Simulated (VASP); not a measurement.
**Band edges against the vacuum: H-terminated Si(111)**

Aim: ionisation energy and electron affinity of H-terminated Si(111), from a slab and a bulk run lined up through core potentials.

Main program and level: VASP 6.6.1; PBE; plane waves and PAW (Si), in the first sound run; inputs show where later runs differ.

Experimental background.

For Si, diamond cubic (unstructured n-type silicon wafer, reference for black silicon, 300 K), “Enhanced near-infrared absorber: two-step fabricated structured black silicon and its device application” (2018, pmc:6179974) gives, by absorptance spectroscopy with Tauc analysis: band gap (indirect optical gap from Tauc plot of Kubelka-Munk function) 1.12 eV [Extrapolated Tauc tangent of Kubelka-Munk function at room temperature; phonon-assisted …].

## (1) The starting structure

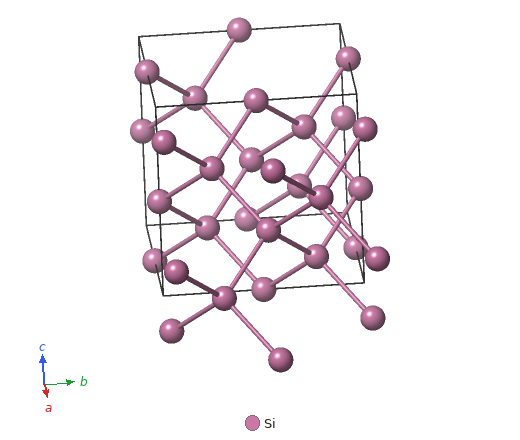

Start, viewed slightly off an axis; silicon pink. 2×1×1 cells are drawn. This picture shows the conventional cell, with its axes. Some periodic images of atoms are drawn too.

Structure file:

```
Si
1.0
     0.00000    2.71500    2.71500
     2.71500    0.00000    2.71500
     2.71500    2.71500    0.00000
Si
2
Direct
  0.00000 0.00000 0.00000
  0.25000 0.25000 0.25000
```

## (2) Relaxing the bulk crystal

The later steps need the crystal at this functional's own lattice; a raised cutoff keeps the stress reliable while the cell changes.

The input, INCAR:

```
SYSTEM = Si
PREC = Accurate
ENCUT = 350
EDIFF = 1E-06
NELM = 120
ISMEAR = 0
SIGMA = 0.03
LREAL = .FALSE.
ALGO = Normal
GGA = PE
NBANDS = 10
LORBIT = 11
LWAVE = .FALSE.
LCHARG = .FALSE.
KPAR = 4
IBRION = 2
NSW = 40
ISIF = 3
EDIFFG = -0.02
POTIM = 0.4
```

The input, POSCAR:

```
Si
1.0
    0.0000000000      2.7150000000      2.7150000000
    2.7150000000      0.0000000000      2.7150000000
    2.7150000000      2.7150000000      0.0000000000
Si
2
Direct
    0.0000000000      0.0000000000      0.0000000000
    0.2500000000      0.2500000000      0.2500000000
```

The input, KPOINTS:

```
Automatic mesh
0
Gamma
6 6 6
0 0 0
```

Potentials, in the order of the species: Si (PBE family, release 64).

Launch:

```console
> mpirun -np 4 vasp_std
```

The program printed:

```text
[banner, memory and clock lines left out]
running    4 mpi-ranks, on    1 nodes
 distrk:  each k-point on    1 cores,    4 groups
 distr:  one band on    1 cores,    1 groups

 POSCAR found type information on POSCAR Si
 POSCAR found :  1 types and       2 ions
 LDA part: xc-table for (Slater+PW92), standard interpolation
 POSCAR, INCAR and KPOINTS ok, starting setup
 FFT: planning ... GRIDC
 FFT: planning ... GRID_SOFT
 FFT: planning ... GRID
 WAVECAR not read
 entering main loop
       N       E                     dE             d eps       ncg     rms          rms(c)
DAV:   1     0.281294335346E+01    0.28129E+01   -0.25663E+03   320   0.441E+02
DAV:   2    -0.105494209677E+02   -0.13362E+02   -0.12214E+02   444   0.698E+01
DAV:   3    -0.109990186862E+02   -0.44960E+00   -0.44837E+00   404   0.112E+01
DAV:   4    -0.110029602080E+02   -0.39415E-02   -0.39409E-02   412   0.123E+00
DAV:   5    -0.110029775017E+02   -0.17294E-04   -0.17293E-04   402   0.748E-02    0.492E+00
DAV:   6    -0.108753570669E+02    0.12762E+00   -0.76370E-02   354   0.121E+00    0.301E+00
DAV:   7    -0.108171942994E+02    0.58163E-01   -0.14569E-01   364   0.180E+00    0.188E-01
DAV:   8    -0.108184341657E+02   -0.12399E-02   -0.50163E-03   352   0.415E-01    0.824E-02
DAV:   9    -0.108186445652E+02   -0.21040E-03   -0.20580E-04   408   0.916E-02    0.587E-02
DAV:  10    -0.108186679977E+02   -0.23433E-04   -0.20581E-05   366   0.277E-02    0.464E-03
DAV:  11    -0.108186688096E+02   -0.81185E-06   -0.19429E-06   380   0.778E-03
   1 F= -.10818669E+02 E0= -.10818669E+02  d E =-.108187E+02
 curvature:   0.00 expect dE= 0.000E+00 dE for cont linesearch  0.000E+00
 trial: gam= 0.00000 g(F)=  0.372E-46 g(S)=  0.146E-01 ort = 0.000E+00 (trialstep = 0.100E+01)
 search vector abs. value=  0.146E-01
 bond charge predicted
       N       E                     dE             d eps       ncg     rms          rms(c)
DAV:   1    -0.108278676103E+02   -0.91996E-02   -0.17069E-01   338   0.190E+00    0.387E-01
DAV:   2    -0.108249025550E+02    0.29651E-02   -0.29463E-03   340   0.301E-01    0.243E-01
DAV:   3    -0.108233070419E+02    0.15955E-02   -0.30208E-03   340   0.233E-01    0.768E-02
DAV:   4    -0.108233086139E+02   -0.15719E-05   -0.50335E-05   362   0.485E-02    0.668E-02
DAV:   5    -0.108233009311E+02    0.76828E-05   -0.92248E-06   346   0.176E-02    0.158E-02
DAV:   6    -0.108233011078E+02   -0.17676E-06   -0.13458E-07   188   0.268E-03
   2 F= -.10823301E+02 E0= -.10823301E+02  d E =-.463230E-02
 trial-energy change:   -0.004632  1 .order   -0.004820   -0.014626    0.004986
 step:   0.7346(harm=  0.7458)  dis= 0.00000  next Energy=   -10.823966 (dE=-0.530E-02)
 bond charge predicted
       N       E                     dE             d eps       ncg     rms          rms(c)
DAV:   1    -0.108242744299E+02   -0.97350E-03   -0.12195E-02   336   0.511E-01    0.104E-01
DAV:   2    -0.108240678051E+02    0.20662E-03   -0.21042E-04   340   0.802E-02    0.647E-02
DAV:   3    -0.108239607834E+02    0.10702E-03   -0.21395E-04   334   0.621E-02    0.211E-02
DAV:   4    -0.108239614904E+02   -0.70707E-06   -0.35575E-06   338   0.130E-02
   3 F= -.10823961E+02 E0= -.10823961E+02  d E =-.529268E-02
 curvature:  -0.37 expect dE=-0.569E-07 dE for cont linesearch -0.569E-07
 trial: gam=-0.00322 g(F)=  0.753E-46 g(S)=  0.153E-06 ort = 0.473E-04 (trialstep = 0.947E+00)
 search vector abs. value=  0.102E-09
 reached required accuracy - stopping structural energy minimisation
```

Wall time 2.4 s (4 MPI ranks of Intel Xeon 6975P-C (Granite Rapids), shared host); peak memory 0.45 GiB; 6 s of CPU time.

The logs omit lines about the potential files and the build; timing stands in the text.

OUTCAR, selected parts (step 2):

```text
ion  position               nearest neighbor table
   1  0.000  0.000  0.000-   2 2.35   2 2.35   2 2.35   2 2.35
   2  0.250  0.250  0.250-   1 2.35   1 2.35   1 2.35   1 2.35

  LATTYP: Found a face centered cubic cell.
 ALAT       =     5.4300000000

 Subroutine GETGRP returns: Found 48 space group operations
 (whereof 24 operations were pure point group operations)

The static configuration has the point symmetry T_d .
 The point group associated with its full space group is O_h .

 Found     16 irreducible k-points:

   k-points           NKPTS =     16   k-points in BZ     NKDIM =     16   number of bands    NBANDS=     10

   dimension x,y,z NGX =    24 NGY =   24 NGZ =   24
   dimension x,y,z NGXF=    48 NGYF=   48 NGZF=   48

   ENCUT  =  350.0 eV  25.72 Ry    5.07 a.u.   5.86  5.86  5.86*2*pi/ulx,y,z

   NELECT =       8.0000    total number of electrons

 k-points in reciprocal lattice and weights: Automatic mesh
   0.00000000  0.00000000  0.00000000       0.005
   0.16666667  0.00000000  0.00000000       0.037
   0.33333333  0.00000000  0.00000000       0.037
   0.50000000  0.00000000  0.00000000       0.019
   0.16666667  0.16666667  0.00000000       0.028
   0.33333333  0.16666667  0.00000000       0.111
   0.50000000  0.16666667  0.00000000       0.111
  -0.33333333  0.16666667  0.00000000       0.111
  -0.16666667  0.16666667  0.00000000       0.056
[...]
-0.33333333  0.33333333  0.16666667       0.111
  -0.33333333  0.50000000  0.16666667       0.056

 average (electrostatic) potential at core
       1 -83.4692       2 -83.4692

 E-fermi :   5.8092

 k-point     1 :       0.0000    0.0000    0.0000
  band No.  band energies     occupation
      1      -6.1921      2.00000
      2       5.6251      2.00000
      3       5.6251      2.00000
      4       5.6251      2.00000
      5       8.1791      0.00000
      6       8.1791      0.00000
      7       8.1791      0.00000
      8       8.7589      0.00000
      9      13.3339      0.00000
    ...

 k-point     2 :       0.1667    0.0000    0.0000
  band No.  band energies     occupation
      1      -5.8374      2.00000
      2       3.2608      2.00000
      3       5.1838      2.00000
      4       5.1838      2.00000
      5       7.9099      0.00000
      6       8.8159      0.00000
      7       8.8159      0.00000
      8      10.9040      0.00000
      9      12.7126      0.00000
    ...

 k-point     3 :       0.3333    0.0000    0.0000
  band No.  band energies     occupation
      1      -4.8418      2.00000
      2       0.3535      2.00000
      3       4.6414      2.00000
      4       4.6414      2.00000
      5       7.3169      0.00000
      6       9.1270      0.00000
      7       9.1270      0.00000
      8      13.4083      0.00000
      9      13.5812      0.00000
    ...

  Total        0.0016253      0.0016253      0.0016253      0.0000000      0.0000000     -0.0000000
  in kB        0.0636894      0.0636894      0.0636894      0.0000000      0.0000000     -0.0000000
  external PRESSURE =       0.0636894 kB  Pullay stress =       0.0000000 kB

  energy-cutoff  :      350.00
  volume of cell :       40.89
      direct lattice vectors                 reciprocal lattice vectors
    -0.000000000  2.734344326  2.734344326    -0.182859194  0.182859194  0.182859194
     2.734344326 -0.000000000  2.734344326     0.182859194 -0.182859194  0.182859194
     2.734344326  2.734344326  0.000000000     0.182859194  0.182859194 -0.182859194

 POSITION                                       TOTAL-FORCE (eV/Angst)
 -----------------------------------------------------------------------------------
      0.00000      0.00000      0.00000         0.000000      0.000000      0.000000
      1.36717      1.36717      1.36717        -0.000000     -0.000000     -0.000000
 -----------------------------------------------------------------------------------
    total drift:                               -0.000000     -0.000000      0.000000

  FREE ENERGIE OF THE ION-ELECTRON SYSTEM (eV)
  ---------------------------------------------------
  free  energy   TOTEN  =       -10.8239614904 eV

  energy  without entropy=      -10.8239614904  energy(sigma->0) =      -10.82396149

 reached required accuracy - stopping structural energy minimisation

 total charge
# of ion       s       p       d       tot
------------------------------------------
    1        0.748   0.933   0.000   1.681
    2        0.748   0.933   0.000   1.681
--------------------------------------------------
tot          1.497   1.865   0.000   3.362

[... 3 further parts left out ...]
```

CONTCAR:

```
Si
   1.00000000000000
    -0.0000000000000000    2.7343443264274088    2.7343443264274088
     2.7343443264274088   -0.0000000000000000    2.7343443264274088
     2.7343443264274088    2.7343443264274088    0.0000000000000000
  Si
     2
Direct
     0.0000000000000000    0.0000000000000000    0.0000000000000000
     0.2500000000000000    0.2500000000000000    0.2500000000000000
```

The run keeps the 48 symmetry operations of its start, so it cannot find a distortion of lower symmetry.

The steps of the relaxation:

```
step  energy less that of the first step (eV)  largest force (eV/Å)  pressure (GPa)  volume (Å³)
   1                                   0.0000                0.0000            2.01        40.03
   2                                  -0.0046                0.0000           -0.67        41.20
   3                                  -0.0053                0.0000            0.01        40.89
```

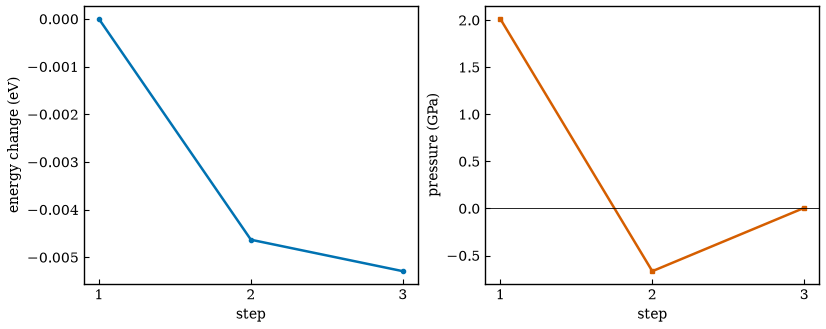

Energy and pressure along the relaxation.

```
conventional cell, symmetrised  before  after  change
                         a (Å)   5.430  5.469  +0.7 %
                         b (Å)   5.430  5.469  +0.7 %
                         c (Å)   5.430  5.469  +0.7 %
              volume (Å³/atom)   20.01  20.44  +2.2 %
```

Final coordinates:

```xyz
2
Lattice="0.0000 2.7343 2.7343 2.7343 0.0000 2.7343 2.7343 2.7343 0.0000" Properties=species:S:1:pos:R:3 pbc="T T T"
Si    0.0000    0.0000    0.0000
Si    1.3672    1.3672    1.3672
```

This step gave:

| Property | Result |
| --- | --- |
| electronic cycles | 21 |
| electrons | 8 |
| free energy (TOTEN) | -10.82 eV |
| Fermi energy | 5.809 eV |

The run ended after 3 ionic steps, 0.005 eV below its first step, once forces and stress met EDIFFG = -0.02.

## (3) Band edges of the bulk

A static bulk run at the slab's cutoff gives the band edges and the core potentials that tie them to the slab.

The input, INCAR:

```
SYSTEM = Si
PREC = Normal
ENCUT = 320
EDIFF = 1E-06
NELM = 120
ISMEAR = 0
SIGMA = 0.03
LREAL = .FALSE.
ALGO = Normal
GGA = PE
NBANDS = 10
LORBIT = 11
LWAVE = .FALSE.
LCHARG = .FALSE.
KPAR = 4
```

The input, POSCAR:

```
Si
1.0
    0.0000000000      2.7343443264      2.7343443264
    2.7343443264      0.0000000000      2.7343443264
    2.7343443264      2.7343443264      0.0000000000
Si
2
Direct
    0.0000000000      0.0000000000      0.0000000000
    0.2500000000      0.2500000000      0.2500000000
```

The input, KPOINTS:

```
Automatic mesh
0
Gamma
14 14 14
0 0 0
```

Launch:

```console
> mpirun -np 4 vasp_std
```

The program printed:

```text
[... set-up lines as in an earlier step ...]
 entering main loop
       N       E                     dE             d eps       ncg     rms          rms(c)
DAV:   1     0.204082740280E+01    0.20408E+01   -0.24607E+03  2088   0.419E+02
DAV:   2    -0.106834070922E+02   -0.12724E+02   -0.12328E+02  2944   0.687E+01
DAV:   3    -0.110114748162E+02   -0.32807E+00   -0.32755E+00  2566   0.100E+01
DAV:   4    -0.110137772865E+02   -0.23025E-02   -0.23023E-02  2606   0.108E+00
DAV:   5    -0.110137959581E+02   -0.18672E-04   -0.18671E-04  2598   0.817E-02    0.482E+00
DAV:   6    -0.108980870170E+02    0.11571E+00   -0.68568E-02  2314   0.114E+00    0.294E+00
DAV:   7    -0.108445061982E+02    0.53581E-01   -0.13287E-01  2368   0.171E+00    0.171E-01
DAV:   8    -0.108456865830E+02   -0.11804E-02   -0.48134E-03  2318   0.402E-01    0.798E-02
DAV:   9    -0.108458899261E+02   -0.20334E-03   -0.19814E-04  2656   0.889E-02    0.566E-02
DAV:  10    -0.108459132954E+02   -0.23369E-04   -0.21545E-05  2374   0.281E-02    0.490E-03
DAV:  11    -0.108459139173E+02   -0.62193E-06   -0.15919E-06  2580   0.710E-03
   1 F= -.10845914E+02 E0= -.10845914E+02  d E =-.965927E-13
```

Elapsed: 2.2 s, on 4 MPI ranks; peak memory 0.47 GiB; 5.4 s of CPU time.

Parts of OUTCAR (step 3):

```text
  LATTYP: Found a face centered cubic cell.
 ALAT       =     5.4686886528

 Found    104 irreducible k-points:

   k-points           NKPTS =    104   k-points in BZ     NKDIM =    104   number of bands    NBANDS=     10

   dimension x,y,z NGX =    18 NGY =   18 NGZ =   18
   dimension x,y,z NGXF=    36 NGYF=   36 NGZF=   36

   ENCUT  =  320.0 eV  23.52 Ry    4.85 a.u.   5.64  5.64  5.64*2*pi/ulx,y,z

   NELECT =       8.0000    total number of electrons

 E-fermi :   5.7481

 k-point     1 :       0.0000    0.0000    0.0000
  band No.  band energies     occupation
      1      -6.1990      2.00000
      2       5.6171      2.00000
      3       5.6171      2.00000
      4       5.6171      2.00000
      5       8.1761      0.00000
      6       8.1761      0.00000
      7       8.1761      0.00000
      8       8.7497      0.00000
      9      13.3425      0.00000
    ...

 k-point     2 :       0.0714    0.0000    0.0000
  band No.  band energies     occupation
      1      -6.1333      2.00000
      2       4.9510      2.00000
      3       5.5113      2.00000
      4       5.5113      2.00000
      5       8.2048      0.00000
      6       8.3318      0.00000
      7       8.3319      0.00000
      8       9.2769      0.00000
      9      13.1370      0.00000
    ...

  Total       -0.0203462     -0.0203462     -0.0203462      0.0000000      0.0000000     -0.0000000
  in kB       -0.7972663     -0.7972663     -0.7972663      0.0000000      0.0000000     -0.0000000
  external PRESSURE =      -0.7972663 kB  Pullay stress =       0.0000000 kB

  energy-cutoff  :      320.00
  volume of cell :       40.89
      direct lattice vectors                 reciprocal lattice vectors
     0.000000000  2.734344326  2.734344326    -0.182859194  0.182859194  0.182859194
     2.734344326  0.000000000  2.734344326     0.182859194 -0.182859194  0.182859194
     2.734344326  2.734344326  0.000000000     0.182859194  0.182859194 -0.182859194

 POSITION                                       TOTAL-FORCE (eV/Angst)
 -----------------------------------------------------------------------------------
      0.00000      0.00000      0.00000        -0.000000      0.000000      0.000000
      1.36717      1.36717      1.36717         0.000000     -0.000000     -0.000000
 -----------------------------------------------------------------------------------
    total drift:                               -0.000000     -0.000000     -0.000000

  FREE ENERGIE OF THE ION-ELECTRON SYSTEM (eV)
  ---------------------------------------------------
  free  energy   TOTEN  =       -10.8459139173 eV

  energy  without entropy=      -10.8459139173  energy(sigma->0) =      -10.84591392

 total charge
# of ion       s       p       d       tot
------------------------------------------
    1        0.751   0.930   0.000   1.682
    2        0.751   0.930   0.000   1.682
--------------------------------------------------
tot          1.503   1.861   0.000   3.364

[... 2 parts as in an earlier step ...]

[... 7 further parts left out ...]
```

The gap is read on the k-mesh alone, so it is an upper bound where the band edges lie off the mesh.

This step gave:

```
electronic cycles              : 11
free energy (TOTEN)            : -10.85 eV
Fermi energy                   : 5.748 eV
metallic                       : no
gap on the k-mesh              : 0.6138 eV
least direct gap on the k-mesh : 2.559 eV
```

(Part 1 of 3 ends here.)

[Lines on the potential files, build, host, timing and source positions are cut from VASP's logs without a mark.]

[Logs are printed without paths, hosts, clocks, repeated set-up lines and the standing remarks that a program may print on its own settings, such as how far it seeks lower states.]

[Hosts, paths, dates, database ids (printed as entryN), source tags and the programs' standing remarks are cut or masked in the printed files.]

[Runs that stopped without an error message from VASP are left out.]

[In band tables of VASP the shares of atoms and orbitals are scaled to a sum of 1 inside the atoms' spheres.]
